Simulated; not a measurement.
# RbCl: band gap by functional

RbCl in the cubic space group Fm3̄m, a = 6.548 Å. Every run used the same cell, in Quantum ESPRESSO.

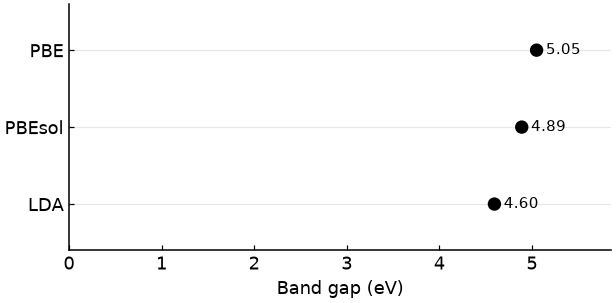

LDA gives the smallest gap, 4.60 eV, and PBE the largest, 5.05 eV. All place the band edges at Γ, so the gap is direct.

Values given without a source come from calculations.

Measured cost of this study's runs, whether or not they are used above (RbCl, 2 atoms), on shared hosts:

| program | run | level | k-mesh | cutoff | dense mesh | hardware | runs | wall time |
| --- | --- | --- | --- | --- | --- | --- | --- | --- |
| Quantum ESPRESSO's pw.x | SCF | PBEsol | 6×6×6 | 35 Ry to 58 Ry | – | 4 MPI ranks of Intel Xeon 6975P-C (Granite Rapids) | 11 | 2.8 to 7.1 s each |
| Quantum ESPRESSO's pw.x | states at fixed density | PBEsol | 14×14×14 to 18×18×18 | 35 Ry to 58 Ry | 14×14×14 to 18×18×18 | 4 MPI ranks of Intel Xeon 6975P-C (Granite Rapids) | 4 | 8.2 to 35 s each |
| Quantum ESPRESSO's pw.x | bands at fixed density | PBEsol | – | 35 Ry to 58 Ry | – | 4 MPI ranks of Intel Xeon 6975P-C (Granite Rapids) | 10 | 1.7 to 20 s each |
| Quantum ESPRESSO's ph.x | phonons by linear response | PBEsol | 6×6×6 | 58 Ry | – | 4 MPI ranks of Intel Xeon 6975P-C (Granite Rapids) | 1 | 53 s |
| Quantum ESPRESSO's dynmat.x | zone-centre modes, IR and Raman | PBEsol | 6×6×6 | 58 Ry | – | 1 thread of Intel Xeon 6975P-C (Granite Rapids) | 2 | 0.72 to 0.79 s each |
| Quantum ESPRESSO's pw.x | SCF | PBEsol, spin-orbit | 6×6×6 | 58 Ry | – | 4 MPI ranks of Intel Xeon 6975P-C (Granite Rapids) | 1 | 15 s |
| Quantum ESPRESSO's pw.x | states at fixed density | PBEsol, spin-orbit | 14×14×14 | 58 Ry | 14×14×14 | 4 MPI ranks of Intel Xeon 6975P-C (Granite Rapids) | 1 | 68 s |
| Quantum ESPRESSO's pw.x | bands at fixed density | PBEsol, spin-orbit | – | 58 Ry | – | 4 MPI ranks of Intel Xeon 6975P-C (Granite Rapids) | 1 | 81 s |
| Quantum ESPRESSO's pw.x | cell relaxation | PBEsol | 6×6×6 | 58 Ry | – | 4 MPI ranks of Intel Xeon 6975P-C (Granite Rapids) | 1 | 14 s |

Each time is that of one step. Some steps read the files of earlier runs, which need not all be listed here.

[This study's Quantum ESPRESSO runs used version 7.5.]
